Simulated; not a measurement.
**Sr_Mg in MgF2 (P4_2/mnm), charge +1**

One charge state (+1) of a substitutional impurity in MgF2 (P4_2/mnm), run in a cell of 72 host atoms with 1 Mg taken out and 1 Sr put in.

Calculated with an electronic-structure code; plane-wave PAW DFT, PBEsol; relaxation and single points of a defect supercell at fixed charge in a uniform background.

## 1. Starting point

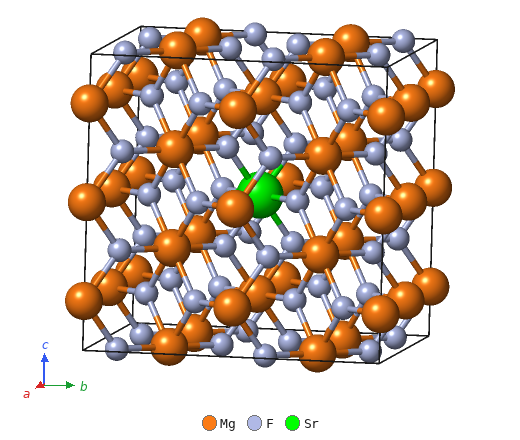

The cell as given, slightly off an axis (magnesium orange, fluorine light blue, strontium green). Some periodic images of atoms are drawn too.

The cell holds 72 atoms: 23 Mg, 48 F and 1 Sr. Its edges and angles: a = 9.279 Å, b = 9.279 Å, c = 9.191 Å, α = 90.0°, β = 90.0°, γ = 90.0°. It derives from MgF2 (space group P4_2/mnm). Nearest the centre at fractional (0.500, 0.500, 0.667): Sr68 at 0.00 Å, F15 at 1.99 Å, F71 at 1.99 Å, F28 at 2.00 Å, F54 at 2.00 Å, F34 at 2.00 Å, F48 at 2.00 Å, Mg62 at 3.06 Å. The cell carries charge +1.

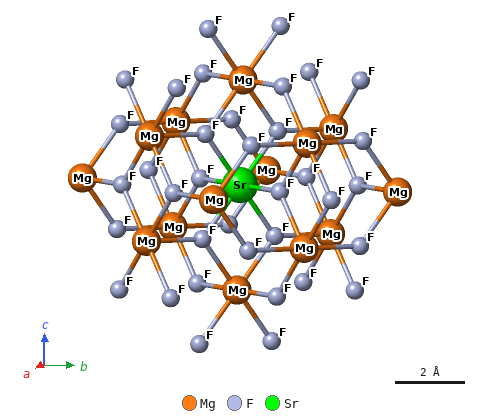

The atoms within 5 Å of the centre.

Screening for the image-charge correction: ε∞ = (2.03, 2.03, 2.06), ε0 = (5.73, 5.73, 4.84), from a response run on this crystal (DFPT, PBEsol) at that run's own cell.

The cell's shortest repeat is 9.2 Å.

Spin is on, and the cell's moment is fixed at 1 μB.

## 2. Relaxing the atoms, PBEsol

Random displacements of about 0.05 Å break the site symmetry at the start, so that the relaxation can reach a distorted minimum if there is one. Forces are taken at one point at (¼, ¼, ¼). The cell holds 1 electron fewer than the neutral one, with a uniform background that keeps it neutral on the whole. The electron count is odd, so at least one spin is unpaired; this run locks the moment at 1 μB.

qp1_M1.relax/input.yaml reads:

```yaml
crystal:
  lattice:
    - [9.27873723, 0.0, 0.0]
    - [0.0, 9.27873723, 0.0]
    - [0.0, 0.0, 9.19092355]
  atoms:
    - { symbol: Mg, position: [0.25, 0.25, 0.16666667] }
    - { symbol: Mg, position: [0.0, 0.0, 0.0] }
    - { symbol: F, position: [0.34826869, 0.34826869, 0.0] }
    - { symbol: F, position: [0.40173131, 0.09826869, 0.16666667] }
    - { symbol: F, position: [0.15173131, 0.15173131, 0.0] }
    - { symbol: F, position: [0.09826869, 0.40173131, 0.16666667] }
    - { symbol: Mg, position: [0.25, 0.25, 0.5] }
    - { symbol: Mg, position: [0.0, 0.0, 0.33333333] }
    - { symbol: F, position: [0.34826869, 0.34826869, 0.33333333] }
    - { symbol: F, position: [0.40173131, 0.09826869, 0.5] }
    - { symbol: F, position: [0.15173131, 0.15173131, 0.33333333] }
    - { symbol: F, position: [0.09826869, 0.40173131, 0.5] }
    - { symbol: Mg, position: [0.25, 0.25, 0.83333333] }
    - { symbol: Mg, position: [0.0, 0.0, 0.66666667] }
    - { symbol: F, position: [0.34826869, 0.34826869, 0.66666667] }
    - { symbol: F, position: [0.40173131, 0.09826869, 0.83333333] }
    - { symbol: F, position: [0.15173131, 0.15173131, 0.66666667] }
    - { symbol: F, position: [0.09826869, 0.40173131, 0.83333333] }
    - { symbol: Mg, position: [0.25, 0.75, 0.16666667] }
    - { symbol: Mg, position: [0.0, 0.5, 0.0] }
    - { symbol: F, position: [0.34826869, 0.84826869, 0.0] }
    - { symbol: F, position: [0.40173131, 0.59826869, 0.16666667] }
    - { symbol: F, position: [0.15173131, 0.65173131, 0.0] }
    - { symbol: F, position: [0.09826869, 0.90173131, 0.16666667] }
    - { symbol: Mg, position: [0.25, 0.75, 0.5] }
    - { symbol: Mg, position: [0.0, 0.5, 0.33333333] }
    - { symbol: F, position: [0.34826869, 0.84826869, 0.33333333] }
    - { symbol: F, position: [0.40173131, 0.59826869, 0.5] }
    - { symbol: F, position: [0.15173131, 0.65173131, 0.33333333] }
    - { symbol: F, position: [0.09826869, 0.90173131, 0.5] }
    - { symbol: Mg, position: [0.25, 0.75, 0.83333333] }
    - { symbol: Mg, position: [0.0, 0.5, 0.66666667] }
    - { symbol: F, position: [0.34826869, 0.84826869, 0.66666667] }
    - { symbol: F, position: [0.40173131, 0.59826869, 0.83333333] }
    - { symbol: F, position: [0.15173131, 0.65173131, 0.66666667] }
    - { symbol: F, position: [0.09826869, 0.90173131, 0.83333333] }
    - { symbol: Mg, position: [0.75, 0.25, 0.16666667] }
    - { symbol: Mg, position: [0.5, 0.0, 0.0] }
    - { symbol: F, position: [0.84826869, 0.34826869, 0.0] }
    - { symbol: F, position: [0.90173131, 0.09826869, 0.16666667] }
    - { symbol: F, position: [0.65173131, 0.15173131, 0.0] }
    - { symbol: F, position: [0.59826869, 0.40173131, 0.16666667] }
    - { symbol: Mg, position: [0.75, 0.25, 0.5] }
    - { symbol: Mg, position: [0.5, 0.0, 0.33333333] }
    - { symbol: F, position: [0.84826869, 0.34826869, 0.33333333] }
    - { symbol: F, position: [0.90173131, 0.09826869, 0.5] }
    - { symbol: F, position: [0.65173131, 0.15173131, 0.33333333] }
    - { symbol: F, position: [0.59826869, 0.40173131, 0.5] }
    - { symbol: Mg, position: [0.75, 0.25, 0.83333333] }
    - { symbol: Mg, position: [0.5, 0.0, 0.66666667] }
    - { symbol: F, position: [0.84826869, 0.34826869, 0.66666667] }
    - { symbol: F, position: [0.90173131, 0.09826869, 0.83333333] }
    - { symbol: F, position: [0.65173131, 0.15173131, 0.66666667] }
    - { symbol: F, position: [0.59826869, 0.40173131, 0.83333333] }
    - { symbol: Mg, position: [0.75, 0.75, 0.16666667] }
    - { symbol: Mg, position: [0.5, 0.5, 0.0] }
    - { symbol: F, position: [0.84826869, 0.84826869, 0.0] }
    - { symbol: F, position: [0.90173131, 0.59826869, 0.16666667] }
    - { symbol: F, position: [0.65173131, 0.65173131, 0.0] }
    - { symbol: F, position: [0.59826869, 0.90173131, 0.16666667] }
    - { symbol: Mg, position: [0.75, 0.75, 0.5] }
    - { symbol: Mg, position: [0.5, 0.5, 0.33333333] }
    - { symbol: F, position: [0.84826869, 0.84826869, 0.33333333] }
    - { symbol: F, position: [0.90173131, 0.59826869, 0.5] }
    - { symbol: F, position: [0.65173131, 0.65173131, 0.33333333] }
    - { symbol: F, position: [0.59826869, 0.90173131, 0.5] }
    - { symbol: Mg, position: [0.75, 0.75, 0.83333333] }
    - { symbol: Sr, position: [0.5, 0.5, 0.66666667] }
    - { symbol: F, position: [0.84826869, 0.84826869, 0.66666667] }
    - { symbol: F, position: [0.90173131, 0.59826869, 0.83333333] }
    - { symbol: F, position: [0.65173131, 0.65173131, 0.66666667] }
    - { symbol: F, position: [0.59826869, 0.90173131, 0.83333333] }
  host:
    repeats: [2, 2, 3]
    atoms:
      - { symbol: Mg, position: [0.5, 0.5, 0.5] }
      - { symbol: Mg, position: [0.0, 0.0, 0.0] }
      - { symbol: F, position: [0.69653738, 0.69653738, 0.0] }
      - { symbol: F, position: [0.80346262, 0.19653738, 0.5] }
      - { symbol: F, position: [0.30346262, 0.30346262, 0.0] }
      - { symbol: F, position: [0.19653738, 0.80346262, 0.5] }
total_charge: 1
basis:
  ecutwfc: 420
  xc_grid: 2
hamiltonian:
  xc: pbesol
  pseudopotentials: { kind: paw, paw: { folder: soft_1 }, xc_functional: pbe }
kpoints:
  mp_grid: { grid: [1, 1, 1], shift: [0.25, 0.25, 0.25] }
magnetization:
  spin_polarized: true
  initial_magnetization: 1
  spin_locking: { lock_magnetization: hard }
scf:
  occupations: { method: fixed }
  max_iter: 60
output:
  forces: true
  charged_corrections:
    epsilon: [2.03, 2.03, 2.06]
    static_epsilon: [5.73, 5.73, 4.84]
    defect_position: [0.5, 0.5, 0.666667]
relax:
  f_tol: 0.02
  max_steps: 80
  random_displacement: { amplitude: 0.05, seed: 3000 }
checkpoint:
  write: "../qp1_M1.relax.run"
  compress: false
  write_wavefunctions: true
  write_every: 100000
```

On the command line:

```bash
$ dft run input.yaml --threads 4 --pin off --max-ram 7536MiB --backend cpu --events-out ev --progress --plain --runs-dir out
```

Numbers of over 12 decimals in the logs are rounded to 6 here.

Log:

```text
[... repeated set-up lines and file paths are left out, and long positions are rounded to six places ...]
Engine: dft, aarch64-unknown-linux-gnu
Pseudopotentials: kind: paw
Pseudopotential: Mg, paw, valence charge 10, recommended cutoff 420 eV (normal), soft_1/Mg.paw
Pseudopotential: F, paw, valence charge 7, recommended cutoff 420 eV (normal), soft_1/F.paw
Pseudopotential: Sr, paw, valence charge 10, recommended cutoff 420 eV (normal), soft_1/Sr.paw
Functional definition: PBEsol
  exchange = pbesol_x
  correlation = pbesol_c
Crystal: 72 atoms, lattice volume = 791.292 Å³
Basis set: ecut = 420 eV, 15483 PW (Γ), exchange–correlation on 128×128×128 points (8 copies of the dense FFT grid, shifted against one another)
Bands: 360, of which v1, the nominal top of the filled ones, is band 288 counted from 1 (287 counted from 0)
Symmetry: 1 space group operations
k-points: 1
Non-local potential: Mg, projectors of the file, l = 0: 3, l = 1: 2, l = 2: 1
Non-local potential: F, projectors of the file, l = 0: 2, l = 1: 2, l = 2: 1
Non-local potential: Sr, projectors of the file, l = 0: 3, l = 1: 2, l = 2: 2
PAW form: soft (Blöchl's): semilocal exchange-correlation on the pseudo side does not see the compensation charge
PAW frozen core: Mg, regenerated for the run's functional, and the local potential with it (the file was generated under x = pbe(κ = 0.804, μ = 0.219515), c = pbe(β = 0.066725))
PAW frozen core: F, regenerated for the run's functional, and the local potential with it (the file was generated under x = pbe(κ = 0.804, μ = 0.219515), c = pbe(β = 0.066725))
PAW frozen core: Sr, regenerated for the run's functional, and the local potential with it (the file was generated under x = pbe(κ = 0.804, μ = 0.219515), c = pbe(β = 0.066725))
PAW one-centre angular grid: Mg, 110 points (default); XC on 64 Gauss nodes
PAW one-centre angular grid: F, 110 points (default); XC on 64 Gauss nodes
PAW one-centre angular grid: Sr, 110 points (default); XC on 64 Gauss nodes
Initial density: superposition of atomic densities (chi_scale 0.1, normalization cell, long waves kept (reshape's long-wave potential 0.17 eV rms))
Starting moments: Σ|m| = 1 μB on 72 of 72 sites
Initial wavefunctions: pseudopotential atomic-orbital guess
Functional: x = pbesol(κ = 0.804, μ = 0.123457), c = pbesol(β = 0.046)
SCF iter   1: F=—  HF=-86038.455321 eV  |F-HF|=—  |Δ(HF+E_count)|=         —  Δρ=6.13e-2 (↑5.77e-2 ↓6.13e-2)  dr2=8.48e1  dr2_m=2.57e-1  M=1.000 μB ∫|m|=1.052 μB  β_m=0.30  ethr=3.10e-3  ⟨swp⟩=7.0  Hψ=2558  notcnv=0  defer=132
preconditioner: auto → Resta (q_TF=auto, 2.587 Å⁻¹)  ε∞=3.0  [insulator: Δε(μ)=0.196 eV  Ē_g=18.296 eV  n_scr=250 (ndim 8)  ℏωp=26.0 eV  f_vac=0.002  ε∞_Penn≈3.0]
spin=Collinear: Resta preconditioning applied to the charge; magnetization (m = ρ↑ − ρ↓) channel mixes plain (no charge-response kernel on spin).
SCF iter   2: F=—  HF=-86019.131550 eV  |F-HF|=—  |Δ(HF+E_count)|=    1.93e1  Δρ=3.65e-2 (↑3.43e-2 ↓3.65e-2)  dr2=3.51e1  dr2_m=7.74e-2  M=1.000 μB ∫|m|=1.053 μB  β_m=0.50  ethr=3.10e-3  ⟨swp⟩=2.0  Hψ=1306  notcnv=0  defer=136
SCF iter   3: F=—  HF=-86009.926888 eV  |F-HF|=—  |Δ(HF+E_count)|=    9.20e0  Δρ=3.01e-2 (↑1.26e-2 ↓3.01e-2)  dr2=1.29e1  dr2_m=9.53e-1  M=1.000 μB ∫|m|=1.155 μB  β_m=0.50  ethr=3.10e-3  ⟨swp⟩=3.0  Hψ=1310  notcnv=0  defer=140
SCF iter   4: F=—  HF=-86008.485143 eV  |F-HF|=—  |Δ(HF+E_count)|=    1.44e0  Δρ=1.81e-2 (↑6.80e-3 ↓1.81e-2)  dr2=3.90e0  dr2_m=4.65e-1  M=1.000 μB ∫|m|=1.157 μB  β_m=0.50  ethr=2.24e-3  ⟨swp⟩=2.0  Hψ=1163  notcnv=0  defer=139
SCF iter   5: F=—  HF=-86008.079715 eV  |F-HF|=—  |Δ(HF+E_count)|=   4.05e-1  Δρ=1.40e-2 (↑5.10e-3 ↓1.40e-2)  dr2=2.01e0  dr2_m=2.59e-1  M=1.000 μB ∫|m|=1.101 μB  β_m=0.47  ethr=6.79e-4  ⟨swp⟩=2.5  Hψ=1072  notcnv=0  defer=139
SCF iter   6: F=—  HF=-86007.908963 eV  |F-HF|=—  |Δ(HF+E_count)|=   1.71e-1  Δρ=1.11e-2 (↑2.91e-3 ↓1.11e-2)  dr2=1.28e0  dr2_m=2.02e-1  M=1.000 μB ∫|m|=1.118 μB  β_m=0.44  ethr=3.49e-4  ⟨swp⟩=2.5  Hψ=1072  notcnv=0  defer=141
SCF iter   7: F=—  HF=-86007.841203 eV  |F-HF|=—  |Δ(HF+E_count)|=   6.78e-2  Δρ=7.35e-3 (↑1.50e-3 ↓7.35e-3)  dr2=5.16e-1  dr2_m=8.20e-2  M=1.000 μB ∫|m|=1.088 μB  β_m=0.40  ethr=2.23e-4  ⟨swp⟩=2.0  Hψ=680  notcnv=0  defer=141
SCF iter   8: F=—  HF=-86007.783183 eV  |F-HF|=—  |Δ(HF+E_count)|=   5.80e-2  Δρ=3.45e-3 (↑1.03e-3 ↓3.45e-3)  dr2=1.36e-1  dr2_m=2.12e-2  M=1.000 μB ∫|m|=1.075 μB  β_m=0.44  ethr=8.98e-5  ⟨swp⟩=2.5  Hψ=684  notcnv=0  defer=141
SCF iter   9: F=—  HF=-86007.812528 eV  |F-HF|=—  |Δ(HF+E_count)|=   2.93e-2  Δρ=7.53e-3 (↑6.17e-4 ↓7.53e-3)  dr2=6.55e-1  dr2_m=1.03e-1  M=1.000 μB ∫|m|=1.102 μB  β_m=0.42  ethr=2.36e-5  ⟨swp⟩=3.0  Hψ=982  notcnv=0  defer=141  recentre
SCF iter  10: F=—  HF=-86007.785016 eV  |F-HF|=—  |Δ(HF+E_count)|=   2.75e-2  Δρ=3.14e-3 (↑6.56e-4 ↓3.14e-3)  dr2=1.14e-1  dr2_m=1.59e-2  M=1.000 μB ∫|m|=1.077 μB  β_m=0.38  ethr=2.36e-5  ⟨swp⟩=3.0  Hψ=595  notcnv=0  defer=141
SCF iter  11: F=—  HF=-86007.785073 eV  |F-HF|=—  |Δ(HF+E_count)|=   5.72e-5  Δρ=1.39e-3 (↑3.48e-4 ↓1.39e-3)  dr2=1.66e-2  dr2_m=3.25e-3  M=1.000 μB ∫|m|=1.073 μB  β_m=0.34  ethr=1.99e-5  ⟨swp⟩=2.0  Hψ=680  notcnv=0  defer=141
[...]
greatest PAW one-centre occupation: 1.000 electrons in one spin orbital (limit 2), on the Mg atom at site 31 (counted from 0), in its partial waves of l = 0
relax step   1: F+E_penalty+E_count = -86007.78685933 eV  Δ(F+E_penalty+E_count) = +0.000e0 eV  max|allowed force component| = 5.350e0 eV/Å  Δτ_max = 0.0000 Å  (23 SCF iters, dr2 threshold 1.00e-5 eV, accepted)
[...]
relax step   2: F+E_penalty+E_count = -86011.94753211 eV  Δ(F+E_penalty+E_count) = -4.161e0 eV  max|allowed force component| = 1.878e0 eV/Å  Δτ_max = 0.1954 Å  (10 SCF iters, dr2 threshold 1.00e-4 eV, accepted)
relax step   3: F+E_penalty+E_count = -86013.05411840 eV  Δ(F+E_penalty+E_count) = -1.107e0 eV  max|allowed force component| = 1.684e-1 eV/Å  Δτ_max = 0.1618 Å  (9 SCF iters, dr2 threshold 1.00e-4 eV, accepted)
relax step   4: F+E_penalty+E_count = -86013.08256198 eV  Δ(F+E_penalty+E_count) = -2.844e-2 eV  max|allowed force component| = 5.622e-2 eV/Å  Δτ_max = 0.0315 Å  (10 SCF iters, dr2 threshold 1.77e-6 eV, accepted)
[...]
relax step   5: F+E_penalty+E_count = -86013.08312044 eV  Δ(F+E_penalty+E_count) = -5.585e-4 eV  max|allowed force component| = 2.049e-3 eV/Å  Δτ_max = 0.0050 Å  (9 SCF iters, accepted)
NSCF: frozen V_eff on 1 k-points
the band table was solved once a step of the walk had ended and its energy, with any forces and stress, was formed, with the checks that follow a solve (3072 applications of the Hamiltonian). They found nothing against the state; [...]
SCF converged after 9 iterations
Stability checked in part: among states of this total moment the steps that led to this state did not find it unstable. No probe was made; neither looks for a lower state of another moment (fixed_total_moment; see scf.lower_state_search)
Magnetization: 1.0000 μB (288.0000 up, 287.0000 down)
Absolute magnetization: 1.0895 μB (∫|ρ↑−ρ↓|, with the PAW one-centre terms)
Spin contamination: 0.0002 ħ² per cell (⟨S²⟩ above its minimum at these occupations)
Per-site moments (μB) at R_I (Å): [(-0.000283885, 0.819523), (-0.000180029, 0.811752), (0.026472, 0.822610), [... 69 left out ...]
Free energy (F): -86013.083120 eV
Harris-Foulkes:  -86013.083120 eV  (|F-HF|=5.24e-10)
Internal energy: -86013.083120 eV  (E = F + TS)
E sigma→0 (E₀):  -86013.083120 eV
Fermi energy:    2.259805 (↑ 2.259805, ↓ 2.160564) eV
--- Per-component energies (eV) ---
  E_band       = -9523.877285
  E_kinetic    = 11410.643214
  E_local      = -65536.561277  (includes V_loc(G=0)·N_el)
  E_nonlocal   = 8928.723225
  E_hartree    = 22929.586782
  E_xc         = -4450.395330
  E_vxc        = -5679.158399  (∫ρ·V_xc dr)
  E_paw        = -18821.662842  (= ΣΔE_a)
  E_vpaw       = -4506.727688  (= ΣTr[D̂ρ^β])
  E_aug_tail   = 0.028766  (compensation charges beyond the density's cutoff)
  E_ewald      = -40476.971089
  E_core_change = 3.525429  (= ΣΔE_core)
  E_smearing   = -0.000000  (= −TS)
  E_closure    = -0.000000  (closes the sum)
  E_deformation_potential = 13.207390  (in the stress; not in F)
  Σ components = -86013.083120   (vs F -86013.083120, Δ=0.00e0)
--- Forces (eV/Å), atoms counted from 1 ---
  atom   1  Mg    -0.00110385    -0.00088055    -0.00039586
  atom   2  Mg     0.00032746     0.00011117    -0.00180064
  [... 12 atoms left out ...]
  atom  15  F     -0.00055357    -0.00068051    -0.00037961
  [... 12 atoms left out ...]
  atom  28  F     -0.00008851    -0.00024844    -0.00122274
  [... 5 atoms left out ...]
  atom  34  F      0.00088669     0.00077914     0.00136741
  atom  35  F      0.00007750     0.00030184    -0.00093360
  [... 12 atoms left out ...]
  atom  48  F     -0.00204877    -0.00063092    -0.00166638
  [... 5 atoms left out ...]
  atom  54  F     -0.00060580     0.00030161     0.00179634
  [... 1 atom left out ...]
  atom  56  Mg    -0.00021277     0.00140790    -0.00070110
  [... 5 atoms left out ...]
  atom  62  Mg    -0.00138899     0.00093708     0.00017919
  [... 5 atoms left out ...]
  atom  68  Sr    -0.00056381     0.00063006     0.00028563
  [... 2 atoms left out ...]
  atom  71  F      0.00061230     0.00140057     0.00124567
  [... 1 atom left out ...]
  max |Σ_I F_I| component: 2.13e-5 eV/Å
--- Charged-cell corrections in eV (Makov–Payne, q = +1.000 e, ε = [5.730, 5.730, 4.840]) ---
  F (periodic)     = -86013.083120  (uncorrected; the corrections below are reported, never added to it)
  E_corr1          = +0.406973  (monopole, q²α_M/2ε̄L, of the cell on which ε is isotropic)
  F Makov-Payne    = -86012.676148  (F + E_corr1; no measured alignment; for a localised charge, not one spread in a band: unchecked)
  no potential alignment in this run, which stands beside a crystal: run the host's input off dft write-host-input, and read the two finished runs by dft place-levels (neither reads a slab, a wire or a sheet, whose cell leaves a vacuum)
--- Band table (eV) ---
  k-point 0 ↑: bands = ["-68.0229", "-68.0221", "-67.9371", "-67.9369", [... 352 left out ...] "18.0623", "18.0690", "18.0873", "18.1458"]
  k-point 0 ↓: bands = ["-68.0231", "-68.0223", "-67.9373", "-67.9372", [... 352 left out ...] "18.0682", "18.0745", "18.0949", "18.1516"]
--- Relaxed structure (5 steps of the walk, 5 accepted, 0 SCFs on fresh bases) ---
  F+E_penalty+E_count = -86013.08312044 eV   max|allowed force component| = 2.049e-3 eV/Å
  atoms:
    - { symbol: Mg, position: [0.251052, 0.251111, 0.166827] }
    - { symbol: Mg, position: [0.000356, 0.000455, 0.001815] }
    [... 12 atoms left out ...]
    - { symbol: F, position: [0.329210, 0.329044, 0.666860] }
    [... 12 atoms left out ...]
    - { symbol: F, position: [0.391719, 0.608343, 0.468318] }
    [... 5 atoms left out ...]
    - { symbol: F, position: [0.392420, 0.609029, 0.865498] }
    - { symbol: F, position: [0.158101, 0.648444, 0.666978] }
    [... 12 atoms left out ...]
    - { symbol: F, position: [0.608300, 0.391986, 0.468494] }
    [... 5 atoms left out ...]
    - { symbol: F, position: [0.608985, 0.392672, 0.865323] }
    [... 1 atom left out ...]
    - { symbol: Mg, position: [0.500403, 0.500439, 0.009366] }
    [... 5 atoms left out ...]
    - { symbol: Mg, position: [0.500407, 0.500438, 0.324456] }
    [... 5 atoms left out ...]
    - { symbol: Sr, position: [0.500236, 0.500614, 0.666905] }
    [... 2 atoms left out ...]
    - { symbol: F, position: [0.671721, 0.671717, 0.666932] }
    [... 1 atom left out ...]
```

Wall time 3.6 min (4 threads of Arm Neoverse V1, shared host); peak memory 3.1 GiB.

The steps of the relaxation:

```
step  energy less that of the first step (eV)  largest force component (eV/Å)
   1                                   0.0000                          5.3501
   2                                  -4.1607                          1.8780
   3                                  -5.2673                          0.1684
   4                                  -5.2957                          0.0562
   5                                  -5.2963                          0.0020
```

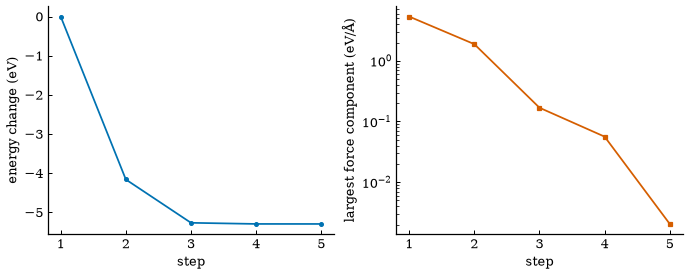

Energy and largest force along the relaxation.

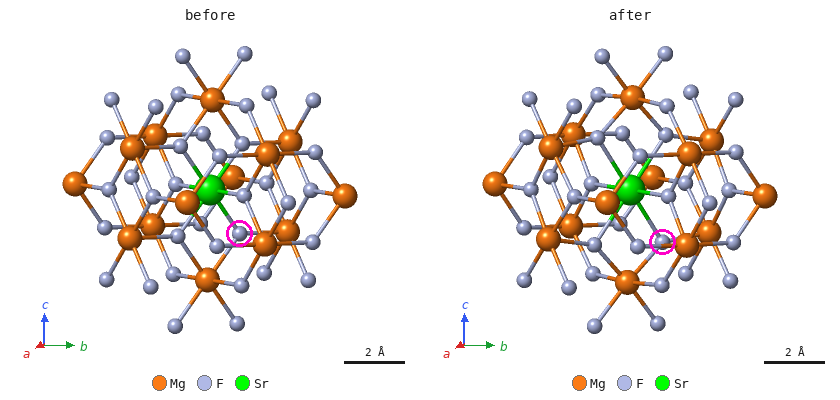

Before and after: the atoms that start within 5 Å of the centre. F28, which moves most, is ringed if it is among them.

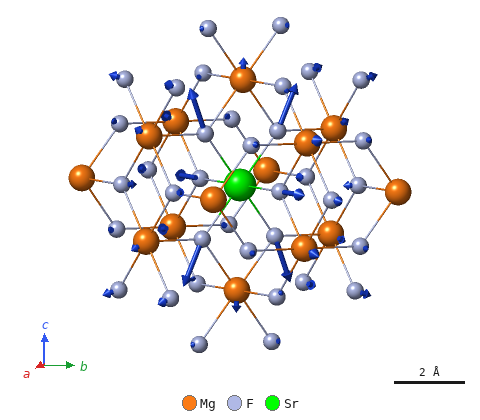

Displacements in the relaxation from the typed sites near the centre, exaggerated, the mean shift taken out; the longest in the cell stands for 0.32 Å.

The atoms that moved most (Å, from the sites as typed, ahead of the random displacement, the mean shift of all atoms taken out):

```
atom      dx      dy      dz  length
 F28  -0.096   0.089  -0.293   0.321
 F34  -0.090   0.096   0.293   0.321
 F54   0.096  -0.088   0.292   0.320
 F48   0.090  -0.095  -0.292   0.320
 F71   0.182   0.181   0.000   0.257
 F15  -0.180  -0.183   0.000   0.257
Mg67   0.078   0.078   0.026   0.113
 Mg7  -0.078  -0.078  -0.026   0.113
```

The largest force component ends at 0.0020 eV/Å, within the tolerance of 0.02 eV/Å. The energy fell by 5.30 eV, counted from the randomly displaced start.

Neighbours of Sr68 at the end:

```
atom  distance (Å)
 F71         2.248
 F15         2.248
 F34         2.312
 F28         2.312
 F48         2.312
 F54         2.312
Mg62         3.147
Mg56         3.148
```

(Part 1 of 2 ends here.)

[Logs are printed without paths, hosts, clocks, repeated set-up lines and the standing remarks that a program may print on its own settings, such as how far it seeks lower states.]

[Hosts, paths, dates, database ids (printed as entryN), source tags and the programs' standing remarks are cut or masked in the printed files.]

[A defect's name tells the site on which it was built; relaxed atoms can leave that site.]

[For some hosts the program warned that the k-mesh of the response run may be too coarse for force constants and the static dielectric constant; such warnings are not shown here.]
